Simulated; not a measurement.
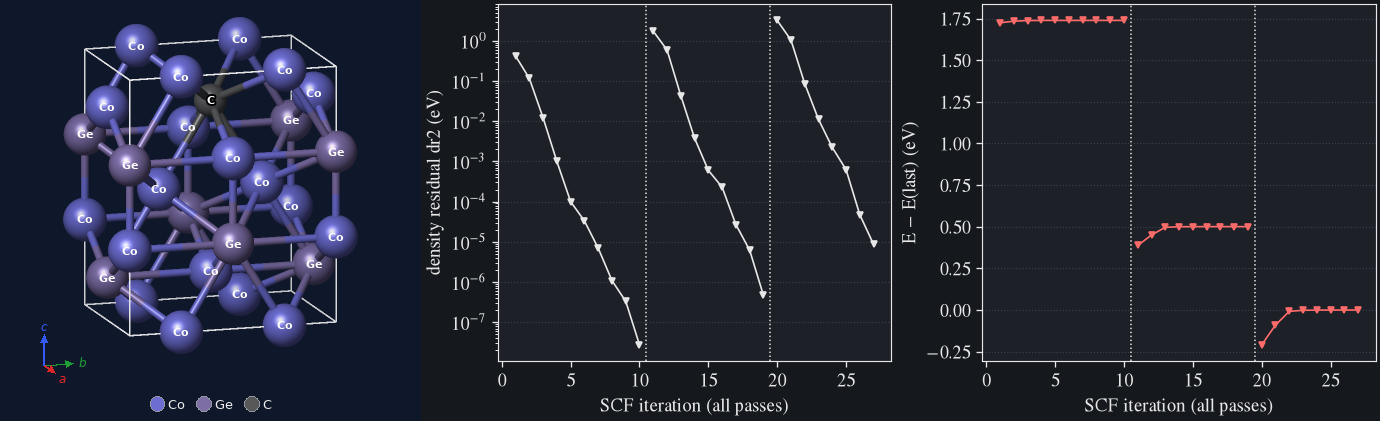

Beside the plot: the structure in its conventional cell.

The plot shows the SCF iterations of a calculation: density residual dr2, Harris–Foulkes energy less its last value. Each stretch between dotted lines is the SCF of one geometry step of a relaxation. The starting density is a sum of atomic densities corrected by a trained network.

The run: Co8Ge3C (Pmm2, 12 atoms in the cell), by DFT PBE, scalar-relativistic, plane waves, PAW; cutoff 420 eV, 10×6×6 k-mesh, Gaussian smearing of 0.1 eV, no spin polarisation.

**Did the calculation converge?**

It did not finish: the time limit cut it off after 27 iterations in all. There are 3 passes, of 10, 9 and 8 iterations. In pass 3, the residual is still falling at the last step (down to 9 × 10⁻⁶).

Time and hardware: the PBE cell relaxation behind this was stopped at its time limit after 9.9 min of wall time on 2 threads of Intel Xeon at 2.5 GHz (Skylake/Cascade Lake). Shared host; development build.
